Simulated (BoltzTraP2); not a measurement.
# AlP: the thermopower peaks and the band gap

AlP in the cubic space group F4̄3m, a = 5.451 Å. Bands from the unnamed code with PBEsol and spin–orbit coupling, interpolated and summed by BoltzTraP2 with a constant relaxation time.

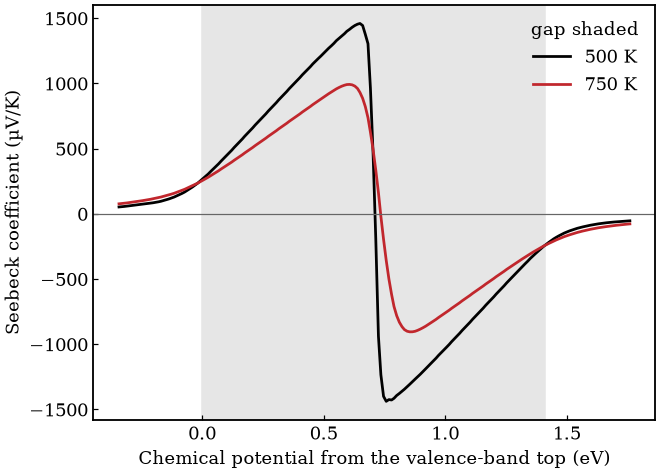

At 500 K S reaches 1460 µV/K on the hole side of the gap and −1438 µV/K on the electron side. It passes through zero at 0.71 eV, where the parts of holes and electrons cancel, close to the middle of the gap. The rule of Goldsmid and Sharp, E_g ≈ 2e|S|T at the largest |S|, gives 1.46 eV; the gap of these bands is 1.41 eV. PBEsol tends to make gaps too small, and the peaks with them.

Unless a measurement is named, the values are calculated.

Measured cost of this study's runs, whether or not they are used above (PBEsol, spin-orbit, AlP, 2 atoms), all on 4 threads of Arm Neoverse V2, shared host:

| program | run | k-mesh | cutoff | dense mesh | wall time |
| --- | --- | --- | --- | --- | --- |
| unnamed code | SCF | 8×8×8 | 420 eV | – | 1.4 s |
| unnamed code | SCF, dense-mesh levels and bands, from a saved state | 8×8×8 | 420 eV | 16×16×16 | 7.2 s |
| BoltzTraP2 | BoltzTraP2 interpolation and integration | – | – | 16×16×16 | 4.5 s |
